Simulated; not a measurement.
# AlBH2 (singlet): correlated methods under varied settings at a displaced geometry (v1)

Aim: run AlBH2 (singlet) at one geometry under a spread of methods and options, and see what each costs and gives.

Computed with an electronic-structure code, Gaussian basis. Level: the settings change from run to run.

13 further runs of the same task are left out: 6 that didn't finish, 7 set aside as unsound or not needed. Runs told in other sessions of the task aren't counted.

## 1. The system

The geometry is a PBE0/def2-TZVP stationary point (not a proven minimum) with its atoms shifted at random (size 0.040 Å).

4 atoms, charge 0, spin multiplicity 1.

Atoms are counted from 1 here; the program's logs count them from 0.

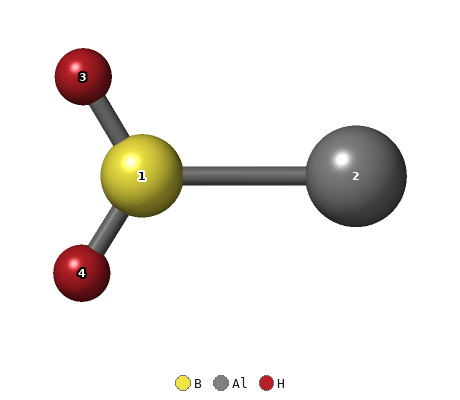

The geometry (boron yellow, aluminium grey, hydrogen red); atoms are numbered from 1 in the order of the file.

## 2. CCSDT(Q)/B on RHF/6-31G*

The input, in.yaml:

```yaml
crystal:
  periodic: [false, false, false]
  atoms:
    - {symbol: B, position_ang: [0.000780, 0.010346, 1.494313]}
    - {symbol: Al, position_ang: [-0.000053, -0.005797, -0.757291]}
    - {symbol: H, position_ang: [0.047911, 1.058493, 2.107183]}
    - {symbol: H, position_ang: [-0.054866, -1.014281, 2.136985]}
basis:
  gaussian: {orbitals: "6-31G*"}
magnetization: {spin_polarized: false}
correlation: {method: ccsdt_q_b, electrons: valence}
scf: {lower_state_search: light}
```

Launch:

```sh
dft run in.yaml --threads 1 --pin off --events-out ev --progress --plain --max-ram 2393MiB
```

Standard output:

```text
Functional definition: HF
  name "HF"
  cite "Fock, Z. Phys. 61, 126 (1930) doi:10.1007/BF01340294"
  parent pbe
  exchange = exact_x
  correlation = 0
662 factors; integrals over basis functions are off by at most 2.1e-7 eV
mean field evaluation 1: about -7282.8974 eV, gradient 1.0e1 eV
mean field evaluation 2: about -7282.8987 eV, gradient 1.0e1 eV
mean field evaluation 4: about -7283.5175 eV, gradient 6.3e-1 eV
mean field evaluation 8: about -7283.5202 eV, gradient 4.0e-4 eV
mean field evaluation 16: about -7279.8420 eV, gradient 3.3e0 eV
mean field evaluation 32: about -7280.0152 eV, gradient 6.1e-1 eV
mean field -7283.52021257 eV, -267.6644308647 hartree, gradient 2.8e-6 eV, S^2 0.000000; 1 other end points of the search recorded, 0 dependent functions left out; unrestricted orbitals would lower it
determinant -7283.52021257 eV, -267.6644308647 hartree, with singles and doubles -7287.42470012 eV, -267.8079181355 hartree
determinant -7280.02832765 eV, -267.5361064607 hartree, with singles and doubles -7284.66191207 eV, -267.7063875474 hartree
6 core orbitals not correlated: weight in the atoms' cores, before any rotation towards them, 1.000 or more for the frozen orbitals, at most 0.000 for the correlated occupied ones
reference -7283.52021257 eV, -267.6644308647 hartree; 4, 4 occupied and 28, 28 virtual orbitals, 662 factors
second order -3.00114133 eV of doubles, -0.00000000 eV of singles
cycle   1  -3.59843668 eV  change   -6.0e-1 eV  update   8.1e-2
cycle   2  -3.99287503 eV  change   -3.9e-1 eV  update   3.8e-2
cycle   3  -4.01934870 eV  change   -2.6e-2 eV  update   1.2e-2
cycle   4  -4.01768785 eV  change    1.7e-3 eV  update   6.4e-3
cycle   5  -4.01800812 eV  change   -3.2e-4 eV  update   3.8e-3
cycle   6  -4.01857170 eV  change   -5.6e-4 eV  update   2.9e-3
cycle   7  -4.01929177 eV  change   -7.2e-4 eV  update   1.7e-3
cycle   8  -4.02049500 eV  change   -1.2e-3 eV  update   8.3e-4
cycle   9  -4.02067608 eV  change   -1.8e-4 eV  update   3.5e-4
cycle  10  -4.02041590 eV  change    2.6e-4 eV  update   1.8e-4
cycle  11  -4.02040427 eV  change    1.2e-5 eV  update   8.0e-5
cycle  12  -4.02042466 eV  change   -2.0e-5 eV  update   3.4e-5
cycle  13  -4.02046597 eV  change   -4.1e-5 eV  update   1.6e-5
cycle  14  -4.02047920 eV  change   -1.3e-5 eV  update   6.5e-6
cycle  15  -4.02047984 eV  change   -6.4e-7 eV  update   3.1e-6
cycle  16  -4.02047826 eV  change    1.6e-6 eV  update   1.7e-6
cycle  17  -4.02047696 eV  change    1.3e-6 eV  update   9.1e-7
cycle  18  -4.02047657 eV  change    3.9e-7 eV  update   5.5e-7
perturbative correction -0.00406685 eV, -0.0001494538 hartree
Total energy: -7287.54475598 eV, -267.8123301072 hartree
```

Wall time 3 s (1 thread of Arm Neoverse V1, shared host).

From the report: correlation -4.0245 eV; T1 0.015; largest double amplitude 0.11.

## 3. CCSD on RHF/cc-pVTZ

Edit in.yaml of step 2 so:

```diff
@@ -8,5 +8,5 @@
 basis:
-  gaussian: {orbitals: "6-31G*"}
+  gaussian: {orbitals: cc-pVTZ, fitting: {mean_field: def2-universal-jkfit}}
 magnetization: {spin_polarized: false}
-correlation: {method: ccsdt_q_b, electrons: valence}
-scf: {lower_state_search: light}
+correlation: {method: ccsd, electrons: outside_noble_gas}
+output: {forces: true}
```

The command is unchanged.

Standard output:

```text
Functional definition: HF
  name "HF"
  cite "Fock, Z. Phys. 61, 126 (1930) doi:10.1007/BF01340294"
  parent pbe
  exchange = exact_x
  correlation = 0
239 factors; integrals over basis functions are off by at most 9.9e-1 eV
mean field evaluation 1: about -7283.4661 eV, gradient 1.2e1 eV
mean field evaluation 2: about -7284.2361 eV, gradient 3.7e0 eV
mean field evaluation 4: about -7284.3395 eV, gradient 2.1e-1 eV
mean field evaluation 8: about -7284.2360 eV, gradient 3.7e0 eV
mean field evaluation 16: about -7280.8224 eV, gradient 2.5e0 eV
mean field evaluation 32: about -7280.9254 eV, gradient 3.7e-1 eV
mean field -7284.33993849 eV, -267.6945552365 hartree, gradient 2.5e-6 eV, S^2 0.000000; 2 other end points of the search recorded, 0 dependent functions left out; unrestricted orbitals would lower it
determinant -7284.33993849 eV, -267.6945552365 hartree, with singles and doubles -7289.54854069 eV, -267.8859678369 hartree
determinant -7280.92159873 eV, -267.5689335674 hartree, with singles and doubles -7286.73800584 eV, -267.7826825862 hartree
6 core orbitals not correlated: weight in the atoms' cores, before any rotation towards them, 1.000 or more for the frozen orbitals, at most 0.000 for the correlated occupied ones
reference -7284.33993849 eV, -267.6945552365 hartree; 4, 4 occupied and 82, 82 virtual orbitals, 239 factors
second order -4.11775432 eV of doubles, -0.00000000 eV of singles
cycle   1  -5.07080944 eV  change   -3.1e-1 eV  update   2.3e-2
cycle   2  -5.07748537 eV  change   -6.7e-3 eV  update   5.4e-3
cycle   3  -5.08000823 eV  change   -2.5e-3 eV  update   2.2e-3
cycle   4  -5.08126304 eV  change   -1.3e-3 eV  update   7.6e-4
cycle   5  -5.08149307 eV  change   -2.3e-4 eV  update   3.4e-4
cycle   6  -5.08160075 eV  change   -1.1e-4 eV  update   1.6e-4
cycle   7  -5.08167221 eV  change   -7.1e-5 eV  update   8.2e-5
cycle   8  -5.08168454 eV  change   -1.2e-5 eV  update   3.9e-5
cycle   9  -5.08167626 eV  change    8.3e-6 eV  update   1.7e-5
cycle  10  -5.08167592 eV  change    3.3e-7 eV  update   6.4e-6
cycle  11  -5.08167733 eV  change   -1.4e-6 eV  update   3.3e-6
cycle  12  -5.08167850 eV  change   -1.2e-6 eV  update   2.1e-6
cycle  13  -5.08167881 eV  change   -3.1e-7 eV  update   1.6e-6
the calculation of the forces begins
Total energy: -7289.42161730 eV, -267.8813034885 hartree
Atom 0 at     0.000780     0.010346     1.494313 Å, force    -0.010860     0.075593    -0.167417 eV/Å
Atom 1 at    -0.000053    -0.005797    -0.757291 Å, force     0.003175    -0.003477     0.070253 eV/Å
Atom 2 at     0.047911     1.058493     2.107183 Å, force    -0.013155    -0.381485     0.035480 eV/Å
Atom 3 at    -0.054866    -1.014281     2.136985 Å, force     0.020840     0.309369     0.061684 eV/Å
Dipole moment:     0.001810    -0.002082     0.056910 e Å
```

It took 3.7 s on 1 thread of Arm Neoverse V1, shared host.

From the report: correlation -5.0817 eV; T1 0.013; largest double amplitude 0.08.

## 4. NEVPT4(SD)(12,7)/6-31G

Edit in.yaml of step 3 so:

```diff
@@ -8,5 +8,3 @@
 basis:
-  gaussian: {orbitals: cc-pVTZ, fitting: {mean_field: def2-universal-jkfit}}
-magnetization: {spin_polarized: false}
-correlation: {method: ccsd, electrons: outside_noble_gas}
-output: {forces: true}
+  gaussian: {orbitals: 6-31G}
+correlation: {method: fic_nevpt4_sd, electrons: all, active_space: {window: {electrons: 12, orbitals: 7}}}
```

Same command.

Standard output:

```text
Functional definition: HF
  name "HF"
  cite "Fock, Z. Phys. 61, 126 (1930) doi:10.1007/BF01340294"
  parent pbe
  exchange = exact_x
  correlation = 0
328 factors; integrals over basis functions are off by at most 2.6e-4 eV
mean field evaluation 1: about -7282.5218 eV, gradient 9.0e0 eV
mean field evaluation 2: about -7282.5198 eV, gradient 9.0e0 eV
mean field evaluation 4: about -7283.0500 eV, gradient 5.6e-1 eV
mean field evaluation 8: about -7283.0518 eV, gradient 2.7e-4 eV
mean field -7283.05184076 eV, -267.6472185182 hartree, gradient 2.9e-6 eV, S^2 0.000000; 0 other end points of the search recorded, 0 dependent functions left out; unrestricted orbitals would lower it
reference -7283.05184076 eV, -267.6472185182 hartree; 10, 10 occupied and 16, 16 virtual orbitals, 328 factors
state -7283.39747171 eV, -267.6599202212 hartree
state -7283.39747171 eV, -267.6599202212 hartree; corrected -7285.82699228 eV, -267.7492034554 hartree
state -7283.38147027 eV, -267.6593321790 hartree
state -7283.38147027 eV, -267.6593321790 hartree; corrected -7285.80151285 eV, -267.7482671038 hartree
state -7283.39747171 eV, -267.6599202212 hartree; corrected -7285.82699228 eV, -267.7492034554 hartree
the orbitals are reached from a further start. From the first start the search ends at -7283.38147027 eV, -267.6593321790 hartree
WARN: 4 active orbitals are nearly empty or full. The corrections depend on them more than the energy does, and are more stable in an active space without them
Total energy: -7285.82699228 eV, -267.7492034554 hartree
```

Run time: 1.6 s. Hardware: 1 thread of Arm Neoverse V1, shared host.

From the report: 49 determinants; active occupations 2.00, 2.00, 2.00, 2.00, 2.00, 1.94, 0.06. The report marks this result as in doubt.

## 5. CCSD/pcseg-2

Edit in.yaml of step 4 so:

```diff
@@ -8,3 +8,8 @@
 basis:
-  gaussian: {orbitals: 6-31G}
-correlation: {method: fic_nevpt4_sd, electrons: all, active_space: {window: {electrons: 12, orbitals: 7}}}
+  gaussian: {orbitals: pcseg-2, fitting: {mean_field: def2-universal-jkfit}}
+magnetization: {spin_polarized: false}
+hamiltonian: {xc: {name: r2SCAN}}
+correlation: {method: ccsd, electrons: valence}
+accuracy: high
+scf: {lower_state_search: light}
+output: {forces: true}
```

Same command.

Standard output:

```text
Functional definition: r2SCAN
  name "r2SCAN"
  cite "Furness, Kaplan, Ning, Perdew & Sun, J. Phys. Chem. Lett. 11, 8208 (2020) doi:10.1021/acs.jpclett.0c02405"
  cite "Furness, Kaplan, Ning, Perdew & Sun, J. Phys. Chem. Lett. 11, 9248 (2020) doi:10.1021/acs.jpclett.0c03077"
  parent r2scan
  parameter k0 = 0.174
  parameter k1 = 0.065
  parameter a1 = 4.9479
  exchange = r2scan_x(k0 = k0, k1 = k1, a1 = a1)
  correlation = r2scan_c
239 factors; integrals over basis functions are off by at most 1.1e0 eV
mean field evaluation 1: about -7279.5892 eV, gradient 6.4e1 eV
mean field evaluation 2: about -7279.5885 eV, gradient 6.4e1 eV
mean field evaluation 4: about -7300.3767 eV, gradient 1.9e1 eV
mean field evaluation 8: about -7301.7499 eV, gradient 7.7e-2 eV
mean field evaluation 16: about -7301.7509 eV, gradient 1.8e-5 eV
mean field evaluation 32: about -7275.7929 eV, gradient 2.3e1 eV
mean field -7301.75087061 eV, -268.3343951906 hartree, gradient 5.7e-8 eV, S^2 0.000000; 1 other end points of the search recorded, 0 dependent functions left out; unrestricted orbitals would lower it
6 core orbitals not correlated: weight in the atoms' cores, before any rotation towards them, 1.000 or more for the frozen orbitals, at most 0.000 for the correlated occupied ones
reference -7283.83576646 eV, -267.6760272561 hartree; 4, 4 occupied and 82, 82 virtual orbitals, 239 factors
second order -4.08497684 eV of doubles, -0.11871625 eV of singles
cycle   1  -4.76798398 eV  change   -5.7e-1 eV  update   7.2e-2
cycle   2  -5.03584057 eV  change   -2.7e-1 eV  update   3.2e-2
cycle   3  -5.05924046 eV  change   -2.3e-2 eV  update   1.1e-2
cycle   4  -5.05916758 eV  change    7.3e-5 eV  update   5.2e-3
cycle   5  -5.05889936 eV  change    2.7e-4 eV  update   2.4e-3
cycle   6  -5.05925176 eV  change   -3.5e-4 eV  update   1.3e-3
cycle   7  -5.05977079 eV  change   -5.2e-4 eV  update   5.6e-4
cycle   8  -5.05992166 eV  change   -1.5e-4 eV  update   1.8e-4
cycle   9  -5.05989585 eV  change    2.6e-5 eV  update   6.9e-5
cycle  10  -5.05988560 eV  change    1.0e-5 eV  update   2.9e-5
cycle  11  -5.05988829 eV  change   -2.7e-6 eV  update   1.5e-5
cycle  12  -5.05988882 eV  change   -5.3e-7 eV  update   9.9e-6
cycle  13  -5.05988783 eV  change    9.9e-7 eV  update   7.2e-6
cycle  14  -5.05988437 eV  change    3.5e-6 eV  update   3.9e-6
cycle  15  -5.05988368 eV  change    6.9e-7 eV  update   1.6e-6
cycle  16  -5.05988429 eV  change   -6.1e-7 eV  update   7.4e-7
cycle  17  -5.05988473 eV  change   -4.3e-7 eV  update   3.5e-7
cycle  18  -5.05988467 eV  change    5.9e-8 eV  update   1.8e-7
cycle  19  -5.05988460 eV  change    6.5e-8 eV  update   1.4e-7
cycle  20  -5.05988451 eV  change    9.0e-8 eV  update   9.5e-8
cycle  21  -5.05988449 eV  change    2.4e-8 eV  update   4.6e-8
cycle  22  -5.05988450 eV  change   -7.7e-9 eV  update   2.8e-8
cycle  23  -5.05988480 eV  change   -3.0e-7 eV  update   1.5e-7
cycle  24  -5.05988492 eV  change   -1.2e-7 eV  update   6.1e-8
cycle  25  -5.05988498 eV  change   -5.2e-8 eV  update   2.4e-8
cycle  26  -5.05988499 eV  change   -1.3e-8 eV  update   8.0e-9
cycle  27  -5.05988499 eV  change   2.6e-10 eV  update   3.5e-9
cycle  28  -5.05988499 eV  change   6.1e-10 eV  update   2.5e-9
cycle  29  -5.05988499 eV  change  -6.1e-10 eV  update   1.6e-9
cycle  30  -5.05988499 eV  change  -4.2e-10 eV  update   1.1e-9
cycle  31  -5.05988499 eV  change   2.4e-10 eV  update  6.6e-10
the calculation of the forces begins
mean field evaluation 64: about -7283.8358 eV, gradient 1.8e1 eV
Total energy: -7288.89565145 eV, -267.8619745997 hartree
Atom 0 at     0.000780     0.010346     1.494313 Å, force    -0.011830     0.076006    -0.262963 eV/Å
Atom 1 at    -0.000053    -0.005797    -0.757291 Å, force     0.003374    -0.003058     0.189402 eV/Å
Atom 2 at     0.047911     1.058493     2.107183 Å, force    -0.014948    -0.425814     0.024664 eV/Å
Atom 3 at    -0.054866    -1.014281     2.136985 Å, force     0.023404     0.352866     0.048897 eV/Å
Dipole moment:     0.001827    -0.002356     0.015683 e Å
```

Run time: 24 s. Hardware: 1 thread of Arm Neoverse V1, shared host; peak memory 0.37 GiB.

From the report: correlation -5.0599 eV; T1 0.016; largest double amplitude 0.08. The orbitals are Kohn-Sham ones, so correlation energy and T1 don't compare with those on Hartree-Fock orbitals.

## 6. CCSDT(Q) on RHF/def2-mTZVP

The input, in.yaml:

```yaml
crystal:
  periodic: [false, false, false]
  atoms:
    - {symbol: B, position_ang: [0.000780, 0.010346, 1.494313]}
    - {symbol: Al, position_ang: [-0.000053, -0.005797, -0.757291]}
    - {symbol: H, position_ang: [0.047911, 1.058493, 2.107183]}
    - {symbol: H, position_ang: [-0.054866, -1.014281, 2.136985]}
basis:
  gaussian: {orbitals: def2-mTZVP}
magnetization: {spin_polarized: false}
correlation: {method: ccsdt_q, electrons: outside_noble_gas, diis_vectors: 12}
scf: {omitted_lower_state_checks: [cluster_reference]}
output: {forces: true}
```

The command is unchanged.

Standard output:

```text
Functional definition: HF
  name "HF"
  cite "Fock, Z. Phys. 61, 126 (1930) doi:10.1007/BF01340294"
  parent pbe
  exchange = exact_x
  correlation = 0
these checks for a lower state are left out or cut short: cluster_reference
771 factors; integrals over basis functions are off by at most 1.9e-7 eV
mean field evaluation 1: about -7283.2254 eV, gradient 1.2e1 eV
mean field evaluation 2: about -7283.2243 eV, gradient 1.2e1 eV
mean field evaluation 4: about -7284.0697 eV, gradient 1.2e0 eV
mean field evaluation 8: about -7284.0805 eV, gradient 5.2e-4 eV
mean field -7284.08048518 eV, -267.6850205034 hartree, gradient 2.7e-6 eV, S^2 0.000000; 1 other end points of the search recorded, 0 dependent functions left out; unrestricted orbitals would lower it
6 core orbitals not correlated: weight in the atoms' cores, before any rotation towards them, 1.000 or more for the frozen orbitals, at most 0.000 for the correlated occupied ones
reference -7284.08048518 eV, -267.6850205034 hartree; 4, 4 occupied and 37, 37 virtual orbitals, 771 factors
second order -2.93830938 eV of doubles, -0.00000000 eV of singles
cycle   1  -3.49714298 eV  change   -5.6e-1 eV  update   8.1e-2
cycle   2  -3.89183903 eV  change   -3.9e-1 eV  update   3.8e-2
cycle   3  -3.91709661 eV  change   -2.5e-2 eV  update   1.2e-2
cycle   4  -3.91381650 eV  change    3.3e-3 eV  update   6.0e-3
cycle   5  -3.91435365 eV  change   -5.4e-4 eV  update   3.5e-3
cycle   6  -3.91485349 eV  change   -5.0e-4 eV  update   2.7e-3
cycle   7  -3.91513882 eV  change   -2.9e-4 eV  update   1.6e-3
cycle   8  -3.91634374 eV  change   -1.2e-3 eV  update   8.0e-4
cycle   9  -3.91658549 eV  change   -2.4e-4 eV  update   3.2e-4
cycle  10  -3.91636255 eV  change    2.2e-4 eV  update   1.6e-4
cycle  11  -3.91629784 eV  change    6.5e-5 eV  update   5.7e-5
cycle  12  -3.91634117 eV  change   -4.3e-5 eV  update   2.5e-5
cycle  13  -3.91635049 eV  change   -9.3e-6 eV  update   9.5e-6
cycle  14  -3.91634259 eV  change    7.9e-6 eV  update   4.1e-6
cycle  15  -3.91634396 eV  change   -1.4e-6 eV  update   2.2e-6
cycle  16  -3.91634412 eV  change   -1.6e-7 eV  update   1.5e-6
cycle  17  -3.91634581 eV  change   -1.7e-6 eV  update   1.0e-6
cycle  18  -3.91634593 eV  change   -1.2e-7 eV  update   6.9e-7
perturbative correction -0.00371797 eV, -0.0001366330 hartree
the calculation of the forces begins
mean field evaluation 16: about -7284.0805 eV, gradient 2.7e-6 eV
Total energy: -7288.00054909 eV, -267.8290801948 hartree
Atom 0 at     0.000780     0.010346     1.494313 Å, force    -0.009608     0.074878    -0.282526 eV/Å
Atom 1 at    -0.000053    -0.005797    -0.757291 Å, force     0.002916    -0.003792     0.164016 eV/Å
Atom 2 at     0.047911     1.058493     2.107183 Å, force    -0.013347    -0.374879     0.047328 eV/Å
Atom 3 at    -0.054866    -1.014281     2.136985 Å, force     0.020039     0.303793     0.071182 eV/Å
Dipole moment:     0.001766    -0.002447     0.002465 e Å
Checks for a lower state left out: cluster_reference
```

Wall time 56 s (1 thread of Arm Neoverse V1, shared host); peak memory 0.72 GiB.

From the report: correlation -3.9201 eV; T1 0.015; largest double amplitude 0.10.

## 7. The runs in one table

 † marks a result that the program doubts.

```tsv
level	correlated	functions	energy (eV)	time
CCSDT(Q)/B on RHF/6-31G*	valence	38	-7287.5448	3 s
CCSD on RHF/cc-pVTZ	outside noble gas	92	-7289.4216	3.7 s
NEVPT4(SD)(12,7)/6-31G †	all	26	-7285.8270	1.6 s
CCSD/pcseg-2 (on r2SCAN orbitals)	valence	92	-7288.8957	24 s
CCSDT(Q) on RHF/def2-mTZVP	outside noble gas	47	-7288.0005	56 s
```

## 8. Outcome

| quantity | value |
| --- | --- |
| runs | 5 |
| quickest | NEVPT4(SD)(12,7)/6-31G †, 1.6 s |
| slowest | CCSDT(Q) on RHF/def2-mTZVP, 56 s |

Total energies in different bases, with other cores or another treatment of relativity can't be set against each other. CCSDT(Q) on RHF/def2-mTZVP took 35 times as long as NEVPT4(SD)(12,7)/6-31G †; the jobs differ in more than the method.
